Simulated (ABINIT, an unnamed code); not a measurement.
# YOF (P4/nmm): G0W0 with ABINIT, start to end, part 3 of 3

Aim: the G0W0 gap of YOF (P4/nmm) on LDA, step by step.

ABINIT 10.8.3; LDA and many-body steps on it, plane waves. Known limits of the many-body steps: not at the basis limit; no spin-orbit coupling; coarse k mesh.

So far. Step 3 (Bands along the symmetry lines): The gap is 4.823 eV, −0.033 eV from the run before at this level. Step 4 (Empty states on the mesh, 4×4×2 mesh, 288 bands): On this mesh the gap is 4.823 eV.

### Step 5. Screening, 4×4×2 mesh, 262 bands, screening to 217.7 eV

The RPA dielectric matrix is built and inverted for each q.

This step: RPA screening on LDA, plane waves, norm-conserving pseudopotentials.

Input file run.abi:

```
acell 3*1.0 Angstrom
rprim 
  3.832268950000 0.000000000000 0.000000000000
  0.000000000000 3.832268950000 0.000000000000
  0.000000000000 0.000000000000 5.446658780000
ntypat 3
znucl 39 8 9
natom 6
typat 1 1 2 2 3 3
xred 
  0.500000000000 0.000000000000 0.711475520000
  0.000000000000 0.500000000000 0.288524480000
  0.000000000000 0.000000000000 0.500000000000
  0.500000000000 0.500000000000 0.500000000000
  0.500000000000 0.500000000000 0.000000000000
  0.000000000000 0.000000000000 0.000000000000
pp_dirpath "pseudos"
pseudos "Y.upf, O.upf, F.upf"
ecut 36
ngkpt 4 4 2
nshiftk 1
shiftk 0 0 0
kptopt 1
chksymbreak 0
istwfk *1
occopt 1
irdwfk 1
optdriver 3
nband 262
ecuteps 8
inclvkb 2
awtr 1
symchi 1
indata_prefix "in"
outdata_prefix "out"
tmpdata_prefix "tmp"
```

Command:

```sh
$ OMP_NUM_THREADS=1 mpirun -n 4 abinit run.abi > log
```

Numbers of over 12 decimals in the logs are rounded to 6 here.

The log of the run:

```text
.Version 10.8.3 of ABINIT. v10.8.2 released Aug 2026.

 Symmetries : space group P4/n m m (#129); Bravais tP (primitive tetrag.)
[... echo of the input left out ...]
== DATASET  1 ==================================================================
-   mpi_nproc: 4, omp_nthreads: 1 (-1 if OMP is not activated)

--- !DatasetInfo
iteration_state: {dtset: 1, }
dimensions: {natom: 6, nkpt: 12, mband: 262, nsppol: 1, nspinor: 1, nspden: 1, mpw: 5612, }
cutoff_energies: {ecut:  36.0, pawecutdg:  -1.0, }
electrons: {nelect:   4.80000000E+01, charge:   0.00000000E+00, occopt:   1.00000000E+00, tsmear:   1.00000000E-02, }

 SCREENING: Calculation of the susceptibility and dielectric matrices

 Based on a program developped by R.W. Godby, V. Olevano, G. Onida, and L. Reining.
 Incorporated in ABINIT by V. Olevano, G.-M. Rignanese, and M. Torrent.
.Using double precision arithmetic ; gwpc =  8

[... cell and pseudopotentials left out ...]
--------------------------------------------------------------------------------

 ==== K-mesh for the wavefunctions ====
 Number of points in the irreducible wedge :    12
[... list of points left out ...]
 Together with 16 symmetry operations and time-reversal symmetry
 yields    32 points in the full Brillouin Zone.

 ==== Q-mesh for the screening function ====
 Number of points in the irreducible wedge :    12
[... list of points left out ...]
 Together with 16 symmetry operations and time-reversal symmetry
 yields    32 points in the full Brillouin Zone.

 setmesh: FFT mesh size selected  =    30x   30x   45
          total number of points  =        40500

 vcoul_init : cutoff-mode = AUXILIARY_FUNCTION
 q-points for optical limit:   1
     1)      0.000010    0.000020    0.000030

- screening: taking advantage of time-reversal symmetry
- Maximum band index for partially occupied states nbvw = 24
- Remaining bands to be divided among processors   nbcw = 238
- Number of bands treated by each node ~59

 Number of electrons calculated from density =   48.0000; Expected =   48.0000
 average of density, n =  0.088921
 r_s =    1.3899
 omega_plasma =   28.7645 [eV]

 calculating chi0 at frequencies [eV] :
  1    0.000000E+00    0.000000E+00
  2    0.000000E+00    2.876450E+01

--------------------------------------------------------------------------------
  q-point number  1        q = ( 0.000000, 0.000000, 0.000000) [r.l.u.]
--------------------------------------------------------------------------------
[... chi0 elements left out ...]
 For q-point:  0.000010 0.000020 0.000030
  dielectric constant =   3.2763
  dielectric constant without local fields =   3.6405

  Average fulfillment of the sum rule on Im[epsilon] for q-point    1 :     78.00  [%]
[... wings left out ...]
  q-point number  2        q = ( 0.250000, 0.000000, 0.000000) [r.l.u.]
--------------------------------------------------------------------------------
[... chi0 elements left out ...]
  Average fulfillment of the sum rule on Im[epsilon] for q-point    2 :     84.15  [%]

 [... 10 further q-points ...]
```

This step gave:

| Item | Value |
| --- | --- |
| ε∞ with local fields, on this mesh, along the program's q direction | 3.276 |
| the same without local fields | 3.640 |
| plasma frequency | 28.76 eV |
| plane waves in the screening matrix | 585 |

Local fields lower ε∞ by 10 %. On a Γ-centred mesh this coarse the value itself is usually too large, while a short band sum pulls it down.

### Step 6. Self-energy, 4×4×2 mesh, 262 bands, screening to 217.7 eV

The self-energy is evaluated for the states that the input lists, and the levels follow from it, in one-shot runs by the linearised quasiparticle equation.

This step: G0W0 on LDA, plane waves, norm-conserving pseudopotentials.

Edit run.abi of step 5 so:

```diff
@@ -27,8 +27,17 @@
 irdwfk 1
-optdriver 3
+optdriver 4
 nband 262
+gwcalctyp 0
+ecutsigx 36
+symsigma 1
+nkptgw 2
+kptgw 
+  0.2500000000 0.2500000000 0.5000000000
+  0.0000000000 0.0000000000 0.0000000000
+bdgw 
+  23 26
+  23 26
 ecuteps 8
-inclvkb 2
-awtr 1
-symchi 1
+irdscr 1
+ppmodel 1
 indata_prefix "in"
```

The log of the run:

```text
.Version 10.8.3 of ABINIT. v10.8.2 released Aug 2026.

 Symmetries : space group P4/n m m (#129); Bravais tP (primitive tetrag.)
[... echo of the input left out ...]
== DATASET  1 ==================================================================
-   mpi_nproc: 4, omp_nthreads: 1 (-1 if OMP is not activated)

--- !DatasetInfo
iteration_state: {dtset: 1, }
dimensions: {natom: 6, nkpt: 12, mband: 262, nsppol: 1, nspinor: 1, nspden: 1, mpw: 5612, }
cutoff_energies: {ecut:  36.0, pawecutdg:  -1.0, }
electrons: {nelect:   4.80000000E+01, charge:   0.00000000E+00, occopt:   1.00000000E+00, tsmear:   1.00000000E-02, }

 SIGMA: Calculation of the GW corrections

 Based on a program developped by R.W. Godby, V. Olevano, G. Onida, and L. Reining.
 Incorporated in ABINIT by V. Olevano, G.-M. Rignanese, and M. Torrent.
.Using double precision arithmetic ; gwpc =  8

[... cell and pseudopotentials left out ...]
--------------------------------------------------------------------------------

 ==== K-mesh for the wavefunctions ====
 Number of points in the irreducible wedge :    12
[... list of points left out ...]
 Together with 16 symmetry operations and time-reversal symmetry
 yields    32 points in the full Brillouin Zone.

 ==== Q-mesh for screening function ====
 Number of points in the irreducible wedge :    12
[... list of points left out ...]
 Together with 16 symmetry operations and time-reversal symmetry
 yields    32 points in the full Brillouin Zone.

 vcoul_init : cutoff-mode = AUXILIARY_FUNCTION
 q-points for optical limit:   1
     1)      0.000010    0.000020    0.000030
 setmesh: FFT mesh size selected  =    40x   40x   60
          total number of points  =        96000

 Number of electrons calculated from density =   48.0000; Expected =   48.0000
 average of density, n =  0.088921
 r_s =    1.3899
 omega_plasma =   28.7645 [eV]

 === KS Band Gaps ===
  >>>> For spin  1
   Minimum direct gap =   5.0731 [eV], located at k-point      :   0.0000  0.0000  0.0000
   Fundamental gap    =   4.8227 [eV], Top of valence bands at :   0.2500  0.2500  0.5000
                                       Bottom of conduction at :   0.0000  0.0000  0.0000
 SIGMA fundamental parameters:
 PLASMON POLE MODEL  1
 number of plane-waves for SigmaX                 5511
 number of plane-waves for SigmaC and W            585
 number of plane-waves for wavefunctions          5511
 number of bands                                   262
 number of independent spin polarizations            1
 number of spinorial components                      1
 number of k-points in IBZ                          12
 number of q-points in IBZ                          12
 number of symmetry operations                      16
 number of k-points in BZ                           32
 number of q-points in BZ                           32
 number of frequencies for dSigma/dE                 9
 frequency step for dSigma/dE [eV]                0.25
 number of omega for Sigma on real axis              0
 max omega for Sigma on real axis  [eV]           0.00
 zcut for avoiding poles [eV]                     0.10

 EPSILON^-1 parameters (SCR file):
 dimension of the eps^-1 matrix on file            585
 dimension of the eps^-1 matrix used               585
 number of plane-waves for wavefunctions          5511
 number of bands                                   262
 number of q-points in IBZ                          12
 number of frequencies                               2
 number of real frequencies                          1
 number of imag frequencies                          1

 matrix elements of self-energy operator (all in [eV])

 Perturbative Calculation

--- !SelfEnergy_ee
iteration_state: {dtset: 1, }
kpoint     : [   0.250,    0.250,    0.500, ]
spin       : 1
KS_gap     :    5.391
QP_gap     :    7.686
Delta_QP_KS:    2.295
data: !SigmaeeData |
     Band     E0 <VxcDFT>   SigX SigC(E0)      Z dSigC/dE  Sig(E)    E-E0       E
       23   3.641 -18.933 -24.535   4.307   0.792  -0.262 -19.958  -1.026   2.615
       24   5.082 -19.753 -24.953   4.132   0.793  -0.261 -20.600  -0.846   4.235
       25  10.473 -12.622  -6.982  -3.942   0.853  -0.172 -11.173   1.449  11.921
       26  11.124 -13.739  -7.725  -4.119   0.846  -0.182 -12.137   1.602  12.726

--- !SelfEnergy_ee
iteration_state: {dtset: 1, }
kpoint     : [   0.000,    0.000,    0.000, ]
spin       : 1
KS_gap     :    5.073
QP_gap     :    7.047
Delta_QP_KS:    1.973
data: !SigmaeeData |
     Band     E0 <VxcDFT>   SigX SigC(E0)      Z dSigC/dE  Sig(E)    E-E0       E
       23   4.831 -19.284 -24.430   4.065   0.794  -0.260 -20.143  -0.859   3.973
       24   4.831 -19.284 -24.430   4.065   0.794  -0.260 -20.143  -0.859   3.973
       25   9.904 -10.716  -5.706  -3.719   0.863  -0.159  -9.602   1.115  11.019
       26  10.613 -13.462  -7.976  -3.734   0.845  -0.184 -11.982   1.480  12.093

== END DATASET(S) ==============================================================
================================================================================

 -outvars: echo values of variables after computation  --------
           etotal      0.0000000000E+00
            nband         262
             nkpt          12
          spgroup         129
 [... the other variables as echoed above ...]

 Calculation completed.
```

Numbers from this step:

```
G0W0 gap on the points computed              : 6.784 eV
starting gap on the mesh                     : 4.823 eV
k of the valence top                         : 0.25, 0.25, 0.5
k of the conduction bottom                   : 0, 0, 0
Z at the valence top                         : 0.793
Z at the conduction bottom                   : 0.863
least direct G0W0 gap on the computed points : 7.046 eV
```

The gap on the mesh goes from 4.82 eV to 6.78 eV, a correction of +1.96 eV. The start differs from the 4.86 eV found before because the two sample other k points.

Limits: finite bands, cutoff and mesh; no spin-orbit coupling; coarse k mesh. v1 is the top filled band, c1 the lowest empty one. Levels before and after the correction, in eV, zero at the valence-band top of each column:

```tsv
	conduction bottom	valence top
Kohn-Sham	4.82	0.00
G0W0	6.78	0.00
```

```tsv
	level	energy (eV)
Kohn-Sham	(0.25 0.25 0.5) v2	-1.441
Kohn-Sham	(0.25 0.25 0.5) v1	0.000
Kohn-Sham	(0.25 0.25 0.5) c1	5.391
Kohn-Sham	(0.25 0.25 0.5) c2	6.043
Kohn-Sham	Γ v2-v1	-0.250
Kohn-Sham	Γ c1	4.823
Kohn-Sham	Γ c2	5.531
G0W0	(0.25 0.25 0.5) v2	-1.620
G0W0	(0.25 0.25 0.5) v1	0.000
G0W0	(0.25 0.25 0.5) c1	7.686
G0W0	(0.25 0.25 0.5) c2	8.491
G0W0	Γ v2-v1	-0.262
G0W0	Γ c1	6.784
G0W0	Γ c2	7.858
```

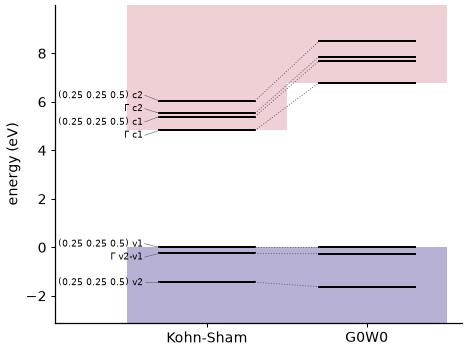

Levels before and after the correction. Shaded: valence and conduction bands.

### Step 8. What came out

```yaml
lda_gap: 4.82 eV, indirect
g0w0_gap_on_the_mesh: 6.78 eV
gw_settings: 4×4×2 mesh, 262 bands, screening to 217.7 eV, Godby-Needs plasmon pole
known_limits: not at the basis limit; no spin-orbit coupling; coarse k mesh
```

What this shows: G0W0 moves the gap on the mesh from 4.82 eV to 6.78 eV (+1.96 eV), with Z of 0.79 and 0.86 at the edges. Local fields lower the RPA ε∞ on this mesh from 3.64 to 3.28; a Γ-centred mesh this coarse tends to raise both, most where the direct gap is narrow, while a short band sum lowers them. Only 2 of the mesh's irreducible points were corrected, so a valley elsewhere could overtake. Bands and cutoff are finite, so the gap is not at the basis limit. The miss can reach some tenths of an eV and take either sign; the mesh is an error of its own. In the G0W0 run levels were corrected at 2 k points alone, so a gap called «on the mesh» is the least over those, and an edge elsewhere would be missed. The 4×4×2 mesh is coarse for this cell, which bears on the long-range parts of exchange and screening. The many-body steps are scalar-relativistic: spin-orbit coupling is not in them.

[Paths, hosts, dates, memory and timing lines, banners, echoed tables and standing remarks are left out of the program output.]

[Logs are printed without paths, hosts, clocks, repeated set-up lines and the standing remarks that a program may print on its own settings, such as how far it seeks lower states.]

[Runs of the session that timed out or met a known fault of the program may be left out.]

[Hosts, paths, dates, database ids (printed as entryN), source tags and the programs' standing remarks are cut or masked in the printed files.]

[G0W0 gaps are taken among the corrected bands and points alone; a level outside them can change the order at an edge.]

[Where the unnamed code stands beside ABINIT at settings called matched, ABINIT's density can come from a denser mesh and the files from another edition; pairs whose starting gaps differed by over 0.03 eV were left out, so agreement reads better than it is.]
